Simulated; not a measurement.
**NH₄O (doublet): PBE, r2SCAN, PBE0, B3LYP, CAM-B3LYP over a scan of the distance N1–H4 along a hydrogen transfer, cc-pVDZ**

Aim: run NH₄O (doublet) with these functionals over a scan of the distance N1–H4 along a hydrogen transfer, and hold them against the top wave-function level at the same points.

Program: an electronic-structure code, Gaussian basis. Level of theory: cc-pVDZ, all electrons in the functionals. These are calculated values, not measurements.

The runs, in order: PBE, r2SCAN, PBE0, B3LYP, CAM-B3LYP, at 1.012 Å; 1.088 Å; 1.239 Å; 1.391 Å; 1.542 Å.

### Step 1. What is computed

The geometry derives from fragments relaxed apart (PBE0/def2-TZVP) and kept rigid, so it is no stationary point. A hydrogen atom is moved between rigid fragments.

6 atoms, charge 0, spin multiplicity 2.

Atoms are counted from 1 here; the program's logs count them from 0.

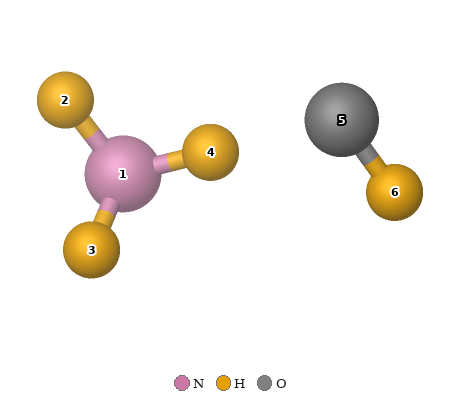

The structure; nitrogen pink, hydrogen amber, oxygen grey; atoms are numbered from 1 in the order of the file.

No dispersion term is added. B3LYP takes the VWN-RPA correlation.

The geometry shown and the zero of energy belong to the point 1.012 Å. The yardstick, UCCSDT(Q), and other wave-function levels (R restricted, U unrestricted, valence and pair active spaces) come from earlier runs.

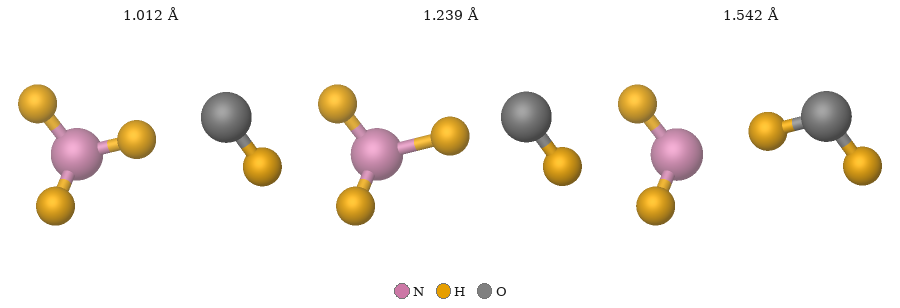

Three points of the scan; sticks are drawn by distance.

### Step 2. PBE, 1.012 Å

Contents of in.yaml:

```yaml
crystal:
  periodic: [false, false, false]
  atoms:
    - {symbol: N, position_ang: [-1.284971, 0.011087, -0.026067]}
    - {symbol: H, position_ang: [-1.582251, 0.978921, -0.026067]}
    - {symbol: H, position_ang: [-1.582250, -0.391211, 0.854193]}
    - {symbol: H, position_ang: [-0.272511, 0.011087, -0.026067]}
    - {symbol: O, position_ang: [1.247029, 0.011087, -0.026067]}
    - {symbol: H, position_ang: [1.498888, -0.928863, -0.026067]}
basis:
  gaussian: {orbitals: cc-pVDZ}
magnetization: {spin_polarized: true, initial_magnetization: 1}
hamiltonian: {xc: {name: PBE}}
output: {orbitals: {seedname: orbitals}}
```

On the command line:

```sh
$ dft run in.yaml --threads 1 --pin off --events-out ev --progress --plain --max-ram 2816MiB --backend cpu
```

Output, cut to the lines that bear on the results:

```text
Functional definition: PBE
  name "PBE"
  cite "Perdew, Burke & Ernzerhof, Phys. Rev. Lett. 77, 3865 (1996) doi:10.1103/PhysRevLett.77.3865"
  parent pbe
[...]
565 factors; their error is unknown
[...]
mean field -3595.54305062 eV, -132.1337699638 hartree, gradient 7.0e-6 eV, S^2 0.752335; 4 other end points of the search recorded, 0 dependent functions left out
reference -3595.54307524 eV, -132.1337708683 hartree; 10, 9 occupied and 38, 39 virtual orbitals, 565 factors
Total energy: -3595.54307524 eV, -132.1337708683 hartree
```

Run time: 1.4 s. Hardware: 1 thread of AMD EPYC 7R13, shared host.

From the report: ⟨S²⟩ of the determinant 0.752 (pure doublet: 0.75).

### Step 3. PBE, 1.088 Å

Contents of in.yaml:

```yaml
crystal:
  periodic: [false, false, false]
  atoms:
    - {symbol: N, position_ang: [-1.287208, 0.011087, -0.026067]}
    - {symbol: H, position_ang: [-1.584488, 0.978921, -0.026067]}
    - {symbol: H, position_ang: [-1.584487, -0.391211, 0.854193]}
    - {symbol: H, position_ang: [-0.199208, 0.011087, -0.026067]}
    - {symbol: O, position_ang: [1.244792, 0.011087, -0.026067]}
    - {symbol: H, position_ang: [1.496651, -0.928863, -0.026067]}
basis:
  gaussian: {orbitals: cc-pVDZ}
magnetization: {spin_polarized: true, initial_magnetization: 1}
hamiltonian: {xc: {name: PBE}}
output: {orbitals: {seedname: orbitals}}
```

Same command.

Output, cut to the lines that bear on the results:

```text
Functional definition: PBE
  name "PBE"
  cite "Perdew, Burke & Ernzerhof, Phys. Rev. Lett. 77, 3865 (1996) doi:10.1103/PhysRevLett.77.3865"
  parent pbe
[...]
565 factors; their error is unknown
[...]
mean field -3595.63131187 eV, -132.1370135047 hartree, gradient 8.0e-6 eV, S^2 0.752798; 4 other end points of the search recorded, 0 dependent functions left out
reference -3595.63133651 eV, -132.1370144101 hartree; 10, 9 occupied and 38, 39 virtual orbitals, 565 factors
Total energy: -3595.63133651 eV, -132.1370144101 hartree
```

It took 1.5 s on 1 thread of AMD EPYC 7R13, shared host.

From the report: ⟨S²⟩ of the determinant 0.753 (pure doublet: 0.75).

From 1.012 Å: -8.5 kJ/mol.

### Step 4. PBE, 1.239 Å

Contents of in.yaml:

```yaml
crystal:
  periodic: [false, false, false]
  atoms:
    - {symbol: N, position_ang: [-1.291679, 0.011087, -0.026067]}
    - {symbol: H, position_ang: [-1.588959, 0.978921, -0.026067]}
    - {symbol: H, position_ang: [-1.588958, -0.391211, 0.854193]}
    - {symbol: H, position_ang: [-0.052679, 0.011087, -0.026067]}
    - {symbol: O, position_ang: [1.240321, 0.011087, -0.026067]}
    - {symbol: H, position_ang: [1.492180, -0.928863, -0.026067]}
basis:
  gaussian: {orbitals: cc-pVDZ}
magnetization: {spin_polarized: true, initial_magnetization: 1}
hamiltonian: {xc: {name: PBE}}
output: {orbitals: {seedname: orbitals}}
```

Same command.

Output, cut to the lines that bear on the results:

```text
Functional definition: PBE
  name "PBE"
  cite "Perdew, Burke & Ernzerhof, Phys. Rev. Lett. 77, 3865 (1996) doi:10.1103/PhysRevLett.77.3865"
  parent pbe
[...]
565 factors; their error is unknown
[...]
mean field -3595.61913145 eV, -132.1365658826 hartree, gradient 1.7e-5 eV, S^2 0.753590; 4 other end points of the search recorded, 0 dependent functions left out
reference -3595.61915616 eV, -132.1365667907 hartree; 10, 9 occupied and 38, 39 virtual orbitals, 565 factors
Total energy: -3595.61915616 eV, -132.1365667907 hartree
```

It took 1.2 s on 1 thread of AMD EPYC 7R13, shared host.

From the report: ⟨S²⟩ of the determinant 0.754 (pure doublet: 0.75).

From 1.012 Å: -7.3 kJ/mol.

### Step 5. PBE, 1.391 Å

Contents of in.yaml:

```yaml
crystal:
  periodic: [false, false, false]
  atoms:
    - {symbol: N, position_ang: [-1.296180, 0.011087, -0.026067]}
    - {symbol: H, position_ang: [-1.593460, 0.978921, -0.026067]}
    - {symbol: H, position_ang: [-1.593460, -0.391211, 0.854193]}
    - {symbol: H, position_ang: [0.094820, 0.011087, -0.026067]}
    - {symbol: O, position_ang: [1.235820, 0.011087, -0.026067]}
    - {symbol: H, position_ang: [1.487678, -0.928863, -0.026067]}
basis:
  gaussian: {orbitals: cc-pVDZ}
magnetization: {spin_polarized: true, initial_magnetization: 1}
hamiltonian: {xc: {name: PBE}}
output: {orbitals: {seedname: orbitals}}
```

The command is unchanged.

Output, cut to the lines that bear on the results:

```text
Functional definition: PBE
  name "PBE"
  cite "Perdew, Burke & Ernzerhof, Phys. Rev. Lett. 77, 3865 (1996) doi:10.1103/PhysRevLett.77.3865"
  parent pbe
[...]
565 factors; their error is unknown
[...]
mean field -3595.71329717 eV, -132.1400264092 hartree, gradient 2.7e-5 eV, S^2 0.753183; 3 other end points of the search recorded, 0 dependent functions left out
reference -3595.71332193 eV, -132.1400273190 hartree; 10, 9 occupied and 38, 39 virtual orbitals, 565 factors
Total energy: -3595.71332193 eV, -132.1400273190 hartree
```

It took 1 s on 1 thread of AMD EPYC 7R13, shared host.

From the report: ⟨S²⟩ of the determinant 0.753 (pure doublet: 0.75).

From 1.012 Å: -16.4 kJ/mol.

### Step 6. PBE, 1.542 Å

Contents of in.yaml:

```yaml
crystal:
  periodic: [false, false, false]
  atoms:
    - {symbol: N, position_ang: [-1.300652, 0.011087, -0.026067]}
    - {symbol: H, position_ang: [-1.597932, 0.978921, -0.026067]}
    - {symbol: H, position_ang: [-1.597931, -0.391211, 0.854193]}
    - {symbol: H, position_ang: [0.241348, 0.011087, -0.026067]}
    - {symbol: O, position_ang: [1.231348, 0.011087, -0.026067]}
    - {symbol: H, position_ang: [1.483207, -0.928863, -0.026067]}
basis:
  gaussian: {orbitals: cc-pVDZ}
magnetization: {spin_polarized: true, initial_magnetization: 1}
hamiltonian: {xc: {name: PBE}}
output: {orbitals: {seedname: orbitals}}
```

Same command.

Output, cut to the lines that bear on the results:

```text
Functional definition: PBE
  name "PBE"
  cite "Perdew, Burke & Ernzerhof, Phys. Rev. Lett. 77, 3865 (1996) doi:10.1103/PhysRevLett.77.3865"
  parent pbe
[...]
565 factors; their error is unknown
[...]
mean field -3595.79662634 eV, -132.1430886993 hartree, gradient 1.3e-5 eV, S^2 0.752482; 3 other end points of the search recorded, 0 dependent functions left out
reference -3595.79665113 eV, -132.1430896107 hartree; 10, 9 occupied and 38, 39 virtual orbitals, 565 factors
Total energy: -3595.79665113 eV, -132.1430896107 hartree
```

Run time: 0.91 s. Hardware: 1 thread of AMD EPYC 7R13, shared host.

From the report: ⟨S²⟩ of the determinant 0.752 (pure doublet: 0.75).

From 1.012 Å: -24.5 kJ/mol.

### Step 7. r2SCAN, 1.012 Å

Contents of in.yaml:

```yaml
crystal:
  periodic: [false, false, false]
  atoms:
    - {symbol: N, position_ang: [-1.284971, 0.011087, -0.026067]}
    - {symbol: H, position_ang: [-1.582251, 0.978921, -0.026067]}
    - {symbol: H, position_ang: [-1.582250, -0.391211, 0.854193]}
    - {symbol: H, position_ang: [-0.272511, 0.011087, -0.026067]}
    - {symbol: O, position_ang: [1.247029, 0.011087, -0.026067]}
    - {symbol: H, position_ang: [1.498888, -0.928863, -0.026067]}
basis:
  gaussian: {orbitals: cc-pVDZ}
magnetization: {spin_polarized: true, initial_magnetization: 1}
hamiltonian: {xc: {name: r2SCAN}}
output: {forces: true}
```

The command is unchanged.

Output:

```text
Functional definition: r2SCAN
  name "r2SCAN"
  cite "Furness, Kaplan, Ning, Perdew & Sun, J. Phys. Chem. Lett. 11, 8208 (2020) doi:10.1021/acs.jpclett.0c02405"
  cite "Furness, Kaplan, Ning, Perdew & Sun, J. Phys. Chem. Lett. 11, 9248 (2020) doi:10.1021/acs.jpclett.0c03077"
  parent r2scan
  parameter k0 = 0.174
  parameter k1 = 0.065
  parameter a1 = 4.9479
  exchange = r2scan_x(k0 = k0, k1 = k1, a1 = a1)
  correlation = r2scan_c
565 factors; their error is unknown
mean field evaluation 1: about -3591.3593 eV, gradient 4.0e1 eV
mean field evaluation 2: about -3575.5370 eV, gradient 6.3e1 eV
mean field evaluation 4: about -3597.4330 eV, gradient 6.5e0 eV
mean field evaluation 8: about -3597.7675 eV, gradient 7.7e-1 eV
mean field evaluation 16: about -3597.8365 eV, gradient 6.7e-3 eV
mean field evaluation 32: about -3597.8019 eV, gradient 2.5e0 eV
mean field -3597.83649482 eV, -132.2180524836 hartree, gradient 9.5e-6 eV, S^2 0.755144; 4 other end points of the search recorded, 0 dependent functions left out
the calculation of the forces begins
reference -3597.83650206 eV, -132.2180527496 hartree; 10, 9 occupied and 38, 39 virtual orbitals, 565 factors
Total energy: -3597.83650206 eV, -132.2180527496 hartree
Atom 0 at    -1.284971     0.011087    -0.026067 Å, force    -1.700587    -0.534847    -0.344361 eV/Å
Atom 1 at    -1.582251     0.978921    -0.026067 Å, force    -0.059789     0.468654     0.204065 eV/Å
Atom 2 at    -1.582250    -0.391211     0.854193 Å, force    -0.225633    -0.018414     0.479324 eV/Å
Atom 3 at    -0.272511     0.011087    -0.026067 Å, force     1.621918    -0.052548    -0.564228 eV/Å
Atom 4 at     1.247029     0.011087    -0.026067 Å, force     0.417295     0.444116     0.202986 eV/Å
Atom 5 at     1.498888    -0.928863    -0.026067 Å, force    -0.053204    -0.306961     0.022213 eV/Å
Dipole moment:    -0.087598    -0.148807     0.244725 e Å
```

Wall time 3.7 s (1 thread of AMD EPYC 7R13, shared host).

From the report: ⟨S²⟩ of the determinant 0.755 (pure doublet: 0.75).

### Step 8. r2SCAN, 1.088 Å

Contents of in.yaml:

```yaml
crystal:
  periodic: [false, false, false]
  atoms:
    - {symbol: N, position_ang: [-1.287208, 0.011087, -0.026067]}
    - {symbol: H, position_ang: [-1.584488, 0.978921, -0.026067]}
    - {symbol: H, position_ang: [-1.584487, -0.391211, 0.854193]}
    - {symbol: H, position_ang: [-0.199208, 0.011087, -0.026067]}
    - {symbol: O, position_ang: [1.244792, 0.011087, -0.026067]}
    - {symbol: H, position_ang: [1.496651, -0.928863, -0.026067]}
basis:
  gaussian: {orbitals: cc-pVDZ}
magnetization: {spin_polarized: true, initial_magnetization: 1}
hamiltonian: {xc: {name: r2SCAN}}
```

Launched as before.

Output, cut to the lines that bear on the results:

```text
Functional definition: r2SCAN
  name "r2SCAN"
  cite "Furness, Kaplan, Ning, Perdew & Sun, J. Phys. Chem. Lett. 11, 8208 (2020) doi:10.1021/acs.jpclett.0c02405"
  cite "Furness, Kaplan, Ning, Perdew & Sun, J. Phys. Chem. Lett. 11, 9248 (2020) doi:10.1021/acs.jpclett.0c03077"
  parent r2scan
[...]
565 factors; their error is unknown
[...]
mean field -3597.88133167 eV, -132.2197002072 hartree, gradient 9.9e-6 eV, S^2 0.756710; 4 other end points of the search recorded, 0 dependent functions left out
reference -3597.88133892 eV, -132.2197004737 hartree; 10, 9 occupied and 38, 39 virtual orbitals, 565 factors
Total energy: -3597.88133892 eV, -132.2197004737 hartree
```

Wall time 2.6 s (1 thread of AMD EPYC 7R13, shared host).

From the report: ⟨S²⟩ of the determinant 0.757 (pure doublet: 0.75).

From 1.012 Å: -4.3 kJ/mol.

### Step 9. r2SCAN, 1.239 Å

Contents of in.yaml:

```yaml
crystal:
  periodic: [false, false, false]
  atoms:
    - {symbol: N, position_ang: [-1.291679, 0.011087, -0.026067]}
    - {symbol: H, position_ang: [-1.588959, 0.978921, -0.026067]}
    - {symbol: H, position_ang: [-1.588958, -0.391211, 0.854193]}
    - {symbol: H, position_ang: [-0.052679, 0.011087, -0.026067]}
    - {symbol: O, position_ang: [1.240321, 0.011087, -0.026067]}
    - {symbol: H, position_ang: [1.492180, -0.928863, -0.026067]}
basis:
  gaussian: {orbitals: cc-pVDZ}
magnetization: {spin_polarized: true, initial_magnetization: 1}
hamiltonian: {xc: {name: r2SCAN}}
output: {forces: true}
```

The command is unchanged.

Output:

```text
Functional definition: r2SCAN
  name "r2SCAN"
  cite "Furness, Kaplan, Ning, Perdew & Sun, J. Phys. Chem. Lett. 11, 8208 (2020) doi:10.1021/acs.jpclett.0c02405"
  cite "Furness, Kaplan, Ning, Perdew & Sun, J. Phys. Chem. Lett. 11, 9248 (2020) doi:10.1021/acs.jpclett.0c03077"
  parent r2scan
  parameter k0 = 0.174
  parameter k1 = 0.065
  parameter a1 = 4.9479
  exchange = r2scan_x(k0 = k0, k1 = k1, a1 = a1)
  correlation = r2scan_c
565 factors; their error is unknown
mean field evaluation 1: about -3592.9699 eV, gradient 3.6e1 eV
mean field evaluation 2: about -3586.4928 eV, gradient 5.3e1 eV
mean field evaluation 4: about -3597.7849 eV, gradient 3.1e0 eV
mean field evaluation 8: about -3597.8594 eV, gradient 2.3e-1 eV
mean field evaluation 16: about -3597.8356 eV, gradient 4.3e-4 eV
mean field evaluation 32: about -3597.7640 eV, gradient 3.7e0 eV
mean field -3597.83554975 eV, -132.2180177527 hartree, gradient 2.6e-5 eV, S^2 0.758959; 4 other end points of the search recorded, 0 dependent functions left out
the calculation of the forces begins
reference -3597.83555702 eV, -132.2180180201 hartree; 10, 9 occupied and 38, 39 virtual orbitals, 565 factors
Total energy: -3597.83555702 eV, -132.2180180201 hartree
Atom 0 at    -1.291679     0.011087    -0.026067 Å, force     1.389855    -0.715487    -0.645185 eV/Å
Atom 1 at    -1.588959     0.978921    -0.026067 Å, force    -0.117957     0.675077     0.269686 eV/Å
Atom 2 at    -1.588958    -0.391211     0.854193 Å, force    -0.275885    -0.046519     0.674267 eV/Å
Atom 3 at    -0.052679     0.011087    -0.026067 Å, force     0.176627    -0.182891    -0.607905 eV/Å
Atom 4 at     1.240321     0.011087    -0.026067 Å, force    -0.919912     0.410176     0.276472 eV/Å
Atom 5 at     1.492180    -0.928863    -0.026067 Å, force    -0.252727    -0.140356     0.032665 eV/Å
Dipole moment:    -0.344000    -0.135796     0.247335 e Å
```

Run time: 2.4 s. Hardware: 1 thread of AMD EPYC 7R13, shared host.

From the report: ⟨S²⟩ of the determinant 0.759 (pure doublet: 0.75).

From 1.012 Å: +0.1 kJ/mol.

### Step 10. r2SCAN, 1.391 Å

Contents of in.yaml:

```yaml
crystal:
  periodic: [false, false, false]
  atoms:
    - {symbol: N, position_ang: [-1.296180, 0.011087, -0.026067]}
    - {symbol: H, position_ang: [-1.593460, 0.978921, -0.026067]}
    - {symbol: H, position_ang: [-1.593460, -0.391211, 0.854193]}
    - {symbol: H, position_ang: [0.094820, 0.011087, -0.026067]}
    - {symbol: O, position_ang: [1.235820, 0.011087, -0.026067]}
    - {symbol: H, position_ang: [1.487678, -0.928863, -0.026067]}
basis:
  gaussian: {orbitals: cc-pVDZ}
magnetization: {spin_polarized: true, initial_magnetization: 1}
hamiltonian: {xc: {name: r2SCAN}}
output: {forces: true}
```

Launched as before.

Output:

```text
Functional definition: r2SCAN
  name "r2SCAN"
  cite "Furness, Kaplan, Ning, Perdew & Sun, J. Phys. Chem. Lett. 11, 8208 (2020) doi:10.1021/acs.jpclett.0c02405"
  cite "Furness, Kaplan, Ning, Perdew & Sun, J. Phys. Chem. Lett. 11, 9248 (2020) doi:10.1021/acs.jpclett.0c03077"
  parent r2scan
  parameter k0 = 0.174
  parameter k1 = 0.065
  parameter a1 = 4.9479
  exchange = r2scan_x(k0 = k0, k1 = k1, a1 = a1)
  correlation = r2scan_c
565 factors; their error is unknown
mean field evaluation 1: about -3592.8382 eV, gradient 3.8e1 eV
mean field evaluation 2: about -3578.7126 eV, gradient 6.4e1 eV
mean field evaluation 4: about -3597.7892 eV, gradient 5.9e0 eV
mean field evaluation 8: about -3598.0266 eV, gradient 1.8e-1 eV
mean field evaluation 16: about -3598.0019 eV, gradient 1.4e-4 eV
mean field -3598.00190660 eV, -132.2241312544 hartree, gradient 6.4e-5 eV, S^2 0.756682; 3 other end points of the search recorded, 0 dependent functions left out
the calculation of the forces begins
reference -3598.00191390 eV, -132.2241315224 hartree; 10, 9 occupied and 38, 39 virtual orbitals, 565 factors
Total energy: -3598.00191390 eV, -132.2241315224 hartree
Atom 0 at    -1.296180     0.011087    -0.026067 Å, force     0.700667    -0.713976    -0.752610 eV/Å
Atom 1 at    -1.593460     0.978921    -0.026067 Å, force    -0.270732     0.757996     0.273517 eV/Å
Atom 2 at    -1.593460    -0.391211     0.854193 Å, force    -0.385871    -0.065333     0.764040 eV/Å
Atom 3 at     0.094820     0.011087    -0.026067 Å, force     1.789370    -0.332423    -0.601472 eV/Å
Atom 4 at     1.235820     0.011087    -0.026067 Å, force    -1.468584     0.318766     0.300718 eV/Å
Atom 5 at     1.487678    -0.928863    -0.026067 Å, force    -0.364851     0.034970     0.015807 eV/Å
Dipole moment:    -0.481555    -0.130952     0.252848 e Å
```

Run time: 1.9 s. Hardware: 1 thread of AMD EPYC 7R13, shared host.

From the report: ⟨S²⟩ of the determinant 0.757 (pure doublet: 0.75).

From 1.012 Å: -16.0 kJ/mol.

### Step 11. r2SCAN, 1.542 Å

Contents of in.yaml:

```yaml
crystal:
  periodic: [false, false, false]
  atoms:
    - {symbol: N, position_ang: [-1.300652, 0.011087, -0.026067]}
    - {symbol: H, position_ang: [-1.597932, 0.978921, -0.026067]}
    - {symbol: H, position_ang: [-1.597931, -0.391211, 0.854193]}
    - {symbol: H, position_ang: [0.241348, 0.011087, -0.026067]}
    - {symbol: O, position_ang: [1.231348, 0.011087, -0.026067]}
    - {symbol: H, position_ang: [1.483207, -0.928863, -0.026067]}
basis:
  gaussian: {orbitals: cc-pVDZ}
magnetization: {spin_polarized: true, initial_magnetization: 1}
hamiltonian: {xc: {name: r2SCAN}}
output: {forces: true}
```

Same command.

Output:

```text
Functional definition: r2SCAN
  name "r2SCAN"
  cite "Furness, Kaplan, Ning, Perdew & Sun, J. Phys. Chem. Lett. 11, 8208 (2020) doi:10.1021/acs.jpclett.0c02405"
  cite "Furness, Kaplan, Ning, Perdew & Sun, J. Phys. Chem. Lett. 11, 9248 (2020) doi:10.1021/acs.jpclett.0c03077"
  parent r2scan
  parameter k0 = 0.174
  parameter k1 = 0.065
  parameter a1 = 4.9479
  exchange = r2scan_x(k0 = k0, k1 = k1, a1 = a1)
  correlation = r2scan_c
565 factors; their error is unknown
mean field evaluation 1: about -3592.7906 eV, gradient 3.9e1 eV
mean field evaluation 2: about -3577.3765 eV, gradient 6.6e1 eV
mean field evaluation 4: about -3597.9833 eV, gradient 6.6e0 eV
mean field evaluation 8: about -3598.2241 eV, gradient 1.3e-1 eV
mean field evaluation 16: about -3598.2003 eV, gradient 1.1e-4 eV
mean field -3598.20026187 eV, -132.2314206761 hartree, gradient 4.3e-5 eV, S^2 0.754577; 1 other end points of the search recorded, 0 dependent functions left out
the calculation of the forces begins
reference -3598.20026918 eV, -132.2314209446 hartree; 10, 9 occupied and 38, 39 virtual orbitals, 565 factors
Total energy: -3598.20026918 eV, -132.2314209446 hartree
Atom 0 at    -1.300652     0.011087    -0.026067 Å, force     0.183536    -0.722810    -0.860761 eV/Å
Atom 1 at    -1.597932     0.978921    -0.026067 Å, force    -0.387790     0.796953     0.276565 eV/Å
Atom 2 at    -1.597931    -0.391211     0.854193 Å, force    -0.464717    -0.063263     0.823389 eV/Å
Atom 3 at     0.241348     0.011087    -0.026067 Å, force    -0.084479    -0.317380    -0.530982 eV/Å
Atom 4 at     1.231348     0.011087    -0.026067 Å, force     1.088959     0.074401     0.300184 eV/Å
Atom 5 at     1.483207    -0.928863    -0.026067 Å, force    -0.335509     0.232099    -0.008395 eV/Å
Dipole moment:    -0.511113    -0.133221     0.257610 e Å
```

Run time: 1.7 s. Hardware: 1 thread of AMD EPYC 7R13, shared host.

From the report: ⟨S²⟩ of the determinant 0.755 (pure doublet: 0.75).

From 1.012 Å: -35.1 kJ/mol.

(Continued in part 2 of 3.)
